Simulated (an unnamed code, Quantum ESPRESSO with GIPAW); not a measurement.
# RbBr: NMR parameters from first principles

Aim: the magnetic shielding of every site in RbBr.

Main program and level: Quantum ESPRESSO with GIPAW 8.0dev (patched build); DFT, PBE, plane-wave PAW (pslibrary 1.0.0 recipes), scalar-relativistic, GIPAW; a patched development version of the program.

The database entry behind the starting cell differs from later determinations by our own check (about 0.5 % short), so it need not match the best structure at ambient conditions.

### Step 1. The starting structure

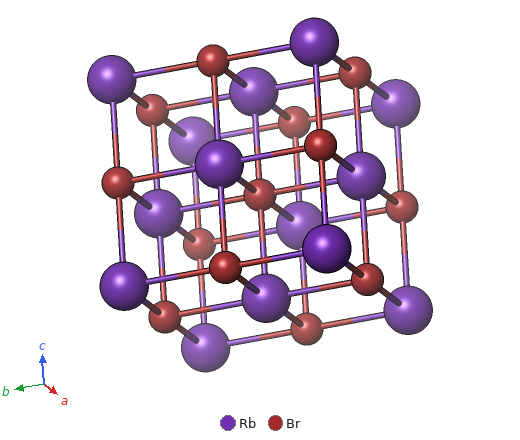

The starting structure, seen from a free direction (rubidium purple, bromine red). This picture shows the conventional cell, with its axes. Some periodic images of atoms are drawn too.

The cell is an entry of the Crystallography Open Database; it need not be the form that is stable at ambient conditions.

This structure had its atoms and cell relaxed beforehand (DFT, PBE, plane-wave PAW, default files (PAW set soft_2), scalar-relativistic, the unnamed code), starting from the database entry, since shieldings follow bond lengths closely.

### Step 2. The SCF step

First the ground state. The response equations take the occupied wavefunctions as exact, so conv_thr is set much tighter than for an energy. No empty states are asked for: the response is solved without them. The mesh has a spacing of 0.32 Å⁻¹ at most. The PAW files were made with ld1.x from the pslibrary 1.0.0 recipes, with GIPAW reconstruction switched on.

Contents of scf.in:

```
&control
  calculation = 'scf'
  prefix = 'x'
  outdir = './tmp/'
  pseudo_dir = './'
/
&system
  ibrav = 0
  nat = 2
  ntyp = 2
  ecutwfc = 55
  ecutrho = 330
  nbnd = 8
/
&electrons
  conv_thr = 1.0d-10
  mixing_beta = 0.7
  electron_maxstep = 100
/
ATOMIC_SPECIES
  Rb 85.468 Rb.pbe-spn-kjpaw_psl.1.0.0-gipaw.UPF
  Br 79.904 Br.pbe-n-kjpaw_psl.1.0.0-gipaw.UPF
CELL_PARAMETERS angstrom
  -0.00000000 3.50868818 3.50868818
  3.50868818 0.00000000 3.50868818
  3.50868818 3.50868818 -0.00000000
ATOMIC_POSITIONS crystal
  Rb -0.00000000 0.00000000 0.00000000
  Br 0.50000000 0.50000000 0.50000000
K_POINTS automatic
  5 5 5 0 0 0
```

Command:

```
mpirun -np 2 pw.x -nk 2 -in scf.in > scf.out
```

The program printed:

```text
using ibrav=0 with symmetry is DISCOURAGED, use correct ibrav instead

     bravais-lattice index     =            0
     lattice parameter (alat)  =       9.3769  a.u.
     unit-cell volume          =     582.9897 (a.u.)^3
     number of atoms/cell      =            2
     number of atomic types    =            2
     number of electrons       =        16.00
     number of Kohn-Sham states=            8
     kinetic-energy cutoff     =      55.0000  Ry
     charge density cutoff     =     330.0000  Ry
     scf convergence threshold =      1.0E-10
     mixing beta               =       0.7000
     number of iterations used =            8  plain     mixing
     Exchange-correlation= SLA-PW-PBX-PBC
                           (   1   4   3   4   0   0   0)
[...]
Rb                9.00    85.46800     Rb( 1.00)
     Br                7.00    79.90400     Br( 1.00)

     48 Sym. Ops., with inversion, found
[...]
number of k points=    10
[...]
Dense  grid:    58887 G-vectors     FFT dimensions: (  60,  60,  60)

     Smooth grid:    32143 G-vectors     FFT dimensions: (  45,  45,  45)

     Check: negative core charge=   -0.000001

     Initial potential from superposition of free atoms

     starting charge      15.9771, renormalised to      16.0000
     Starting wfcs are   12 randomized atomic wfcs

     Self-consistent Calculation

     iteration #  1     ecut=    55.00 Ry     beta= 0.70
     Davidson diagonalization with overlap
     ethr =  1.00E-02,  avg # of iterations =  1.0

     Threshold (ethr) on eigenvalues was too large:
     Diagonalizing with lowered threshold

     Davidson diagonalization with overlap
     ethr =  4.45E-04,  avg # of iterations =  1.8

     total energy              =    -444.52106418 Ry
     estimated scf accuracy    <       0.06259195 Ry

     iteration #  2     ecut=    55.00 Ry     beta= 0.70
     Davidson diagonalization with overlap
     ethr =  3.91E-04,  avg # of iterations =  2.3

     total energy              =    -444.54059634 Ry
     estimated scf accuracy    <       0.01545425 Ry

     iteration #  3     ecut=    55.00 Ry     beta= 0.70
[...]
total energy              =    -444.54352069 Ry
     estimated scf accuracy    <       0.00029357 Ry

[...]
total energy              =    -444.54362687 Ry
[...]
iteration # 10     ecut=    55.00 Ry     beta= 0.70
     Davidson diagonalization with overlap
     ethr =  3.13E-12,  avg # of iterations =  2.0

     total energy              =    -444.54362687 Ry
     estimated scf accuracy    <          1.0E-09 Ry

     iteration # 11     ecut=    55.00 Ry     beta= 0.70
     Davidson diagonalization with overlap
     ethr =  3.13E-12,  avg # of iterations =  2.1

     End of self-consistent calculation
     [one-electron energies left out]

!    total energy              =    -444.54362687 Ry
     total all-electron energy =    -11175.662992 Ry
     estimated scf accuracy    <          7.5E-12 Ry

     The total energy is the sum of the following terms:
     one-electron contribution =     -18.95686673 Ry
     hartree contribution      =      15.53107950 Ry
     xc contribution           =     -28.09745758 Ry
     ewald contribution        =     -55.30072155 Ry
     one-center paw contrib.   =    -357.71966051 Ry

     convergence has been achieved in  11 iterations
[...]
JOB DONE.
```

Wall time 8.9 s (2 MPI ranks of AMD EPYC 9R45, shared host); peak memory 0.37 GiB.

It converged in 11 cycles to an estimated accuracy of 7e-12 Ry, on 10 irreducible k-points.

### Step 3. GIPAW: job nmr

The job finds the current that a weak uniform field induces (applied as a long wave, q_gipaw) and the field that this current makes at each nucleus. On atoms with p or d valence electrons much of the paramagnetic part arises close to the nucleus, where the PAW partial waves rebuild the true states. pawproj makes the reconstruction use the PAW data sets' own projectors.

Contents of nmr.in:

```
&inputgipaw
  job = 'nmr'
  prefix = 'x'
  tmp_dir = './tmp/'
  restart_mode = 'from_scratch'
  verbosity = 'low'
  q_gipaw = 0.01
  spline_ps = .true.
  conv_threshold = 1.0d-14
  use_nmr_macroscopic_shape = .true.
  pawproj(1) = .true.
  pawproj(2) = .true.
/
```

Command:

```
mpirun -np 2 gipaw.x -nk 2 -in nmr.in > nmr.out
```

The program printed:

```text
[banner, memory and clock lines left out]
[a note of our patched build left out]

     Parallelizing q-star over 1 images

     IMPORTANT: XC functional enforced from input :
     Exchange-correlation= PBE
                           (   1   4   3   4   0   0   0)
     Any further DFT definition will be discarded
     Please, verify this is what you really want

     Check: negative core charge=   -0.000001
[...]
projs nearly linearly dependent: l=0  n1,n2= 1, 2  s=  0.99581283
[...]
alpha_pv=     49.1506 eV

     spline_ps is .false., expect some extrapolation errors

     q-space interpolation up to    66.00 Rydberg

     GIPAW job: nmr
     NMR macroscopic correction: yes
             0.6667          0.0000          0.0000
             0.0000          0.6667          0.0000
             0.0000          0.0000          0.6667
[...]
Computing the magnetic susceptibility     isolve=0    ethr=  0.1000E-13
     Starting from scratch
     k-point #    1 of     5      pool #  1    cpu time:       1.7
[...]
End of magnetic susceptibility calculation

     f-sum rule (1st term):
           -17.6905          0.0000          0.0000
             0.0000        -17.6905          0.0000
             0.0000          0.0000        -17.6905

     f-sum rule (2nd term):
            -0.0203         -0.0000         -0.0000
            -0.0000         -0.0203         -0.0000
            -0.0000         -0.0000         -0.0203

     f-sum rule (should be   -17.7098):
           -17.7108          0.0000          0.0000
             0.0000        -17.7108          0.0000
             0.0000          0.0000        -17.7108

[... susceptibilities left out ...]
     Contributions to the NMR chemical shifts: -------------------------------

     Macroscopic shape contribution in ppm:                    7.75
             7.7470         -0.0000          0.0000
             0.0000          7.7470         -0.0000
            -0.0000          0.0000          7.7470

     Core contribution in ppm:

     Atom  1  Rb  pos: (  0.000000  0.000000  0.000000)  core sigma:        3328.08
     Atom  2  Br  pos: (  0.707107  0.707107  0.707107)  core sigma:        3103.41

     Bare contribution in ppm:

     Atom  1  Rb  pos: (  0.000000  0.000000  0.000000)  bare sigma:         106.66
[...]
Atom  2  Br  pos: (  0.707107  0.707107  0.707107)  bare sigma:          66.91
[...]
Diamagnetic contribution in ppm:

     Atom  1  Rb  pos: (  0.000000  0.000000  0.000000)  dia sigma:         -15.96
[...]
Atom  2  Br  pos: (  0.707107  0.707107  0.707107)  dia sigma:          -1.70
[...]
Paramagnetic contribution in ppm:

     Atom  1  Rb  pos: (  0.000000  0.000000  0.000000)  para sigma:       -1088.20
[...]
Atom  2  Br  pos: (  0.707107  0.707107  0.707107)  para sigma:       -1027.76
[...]
Paramagnetic US occ-occ contribution in ppm:

     Atom  1  Rb  pos: (  0.000000  0.000000  0.000000)  para_oo sigma:           0.31
[...]
Atom  2  Br  pos: (  0.707107  0.707107  0.707107)  para_oo sigma:           0.11
[...]
Paramagnetic US L_R Q_R contribution in ppm:

     Atom  1  Rb  pos: (  0.000000  0.000000  0.000000)  para_lq sigma:         730.41
[...]
Atom  2  Br  pos: (  0.707107  0.707107  0.707107)  para_lq sigma:         499.73
[...]
Total NMR chemical shifts in ppm: ---------------------------------------
     (adopting the Simpson convention for anisotropy and asymmetry)-----------

     Atom  1  Rb  pos: (  0.000000  0.000000  0.000000)  Total sigma:        3069.04
          3069.0418         -0.0000         -0.0000
            -0.0000       3069.0418         -0.0000
            -0.0000         -0.0000       3069.0418

     Rb      1    anisotropy:      0.00    eta:    0.0000
[...]
Atom  2  Br  pos: (  0.707107  0.707107  0.707107)  Total sigma:        2648.44
          2648.4446         -0.0000          0.0000
             0.0000       2648.4446          0.0000
             0.0000         -0.0000       2648.4446

     Br      2    anisotropy:     -0.00    eta:    0.0000
[...]
```

Run time: 34 s. Hardware: 2 MPI ranks; peak memory 0.3 GiB; 66 s of CPU time.

The f-sum rule is met to 1.0e-3 of 17.7 (0.006 %). Converged shieldings require that this miss be small, but a small miss does not prove them.

From the symmetric part of each tensor, with principal values σ11 ≤ σ22 ≤ σ33: σ_iso is their mean, the span is σ33 − σ11 and the skew 3(σ_iso − σ22)/span. (gipaw.x prints an anisotropy in another convention.)

```csv
site,atom no.,atoms in cell,σ_iso (ppm),span (ppm),skew
Rb,1,1,3061,0,-
Br,2,1,2641,0,-
```

The printed totals hold a macroscopic shape term of 7.7 ppm, which is taken off the shieldings here and below (some reference lines add a sphere's term back, as they say). It is the term of a spherical sample, from the valence susceptibility, a rough estimate, since the susceptibility converges slowly and lacks part of the PAW terms. Differences within the crystal don't depend on it, but shieldings of different compounds can't be compared to better than a few ppm without it.

Rb and Br sit on cubic site symmetry, where the tensor must be isotropic.

The quadrupolar nuclei (87Rb and 81Br) sit on sites where the field gradient vanishes by symmetry, so they have no quadrupolar coupling.

### Step 4. NMR parameters by site

Covalently bonded atoms count as neighbours within 1.18 times the sum of their radii. Otherwise a cation's neighbours lie within 1.2 times its shortest bond (1.3 for large cations, each anion's radius taken off where they differ), and an anion's are the cations that count it.

```csv
site,atom no.,atoms in cell,surroundings,bonds (Å),σ_iso (ppm)
Rb,1,1,RbBr6,3.509,3061
Br,2,1,bound to Rb6,3.509,2641
```

### Step 5. Other settings and structures

Each row names what was changed: the structure as given shows what the relaxation did; another file of one element tests how much hangs on the way the file is built; another functional shows how far the paramagnetic term hangs on the exchange-correlation form; another cell volume at fixed fractional coordinates shows the pull of bond length; the other centring of the mesh tests the sampling.

Changes of σ_iso (ppm) against the run above (PBE, cutoffs 55 and 330 Ry, mesh 5×5×5, 84 s). Times are CPU times of pw.x and gipaw.x together, on 2 MPI ranks of AMD EPYC 9R45, shared host; on a shared host they are rough.

```csv
run,CPU time,f-sum miss,Rb,Br
structure as given,77 s,0.0012,-56.0,-74.1
"file Br.pbe-dn-kjpaw, cutoffs 65 and 390 Ry",2.9 min,5.0e-4,-0.3,-3.2
Wu-Cohen,82 s,0.0010,-6.9,-8.8
volume × 1.040,85 s,0.0010,+28.3,+37.7
mesh shifted,2.8 min,5.0e-4,+0.7,+2.8
```

The largest move is -74.1 ppm, on Br, from structure as given.

### Step 6. Summary of results

```
87Rb shielding without shape term : 3061 ppm
81Br shielding without shape term : 2641 ppm
```

In words: 87Rb has one site (RbBr6), with isotropic shielding 3061 ppm (shape term left out). A shift needs a reference, δ = σ_ref − σ, fixed on measured compounds; for 87Rb of this kind at this level too few were at hand, or they scattered too widely about a line, so none is given. A finer mesh and a higher cutoff were not carried through on these files; the other centring of the mesh moves shieldings by 2.8 ppm at most, a guide to the sampling error. The largest change with the functional is 8.8 ppm in absolute shielding; part of that drops out once each functional has its own reference line. The scalar-relativistic files are used with non-relativistic response operators, which weighs most on the heavy atoms' own shieldings. This build of gipaw.x prints that it is not audited and that its numbers are no references by themselves. It also reports spline_ps as false although the input sets it; why was not traced.

[Banner, clock, file and message-heading lines were taken out of the pw.x and gipaw.x logs.]

[Logs are printed without paths, hosts, clocks, repeated set-up lines and the standing remarks that a program may print on its own settings, such as how far it seeks lower states.]

[Hosts, paths, dates, database ids (printed as entryN), source tags and the programs' standing remarks are cut or masked in the printed files.]

[Where no reference line passes its bar on scatter, no shift is given, so a measured shift of this compound may stand uncompared.]
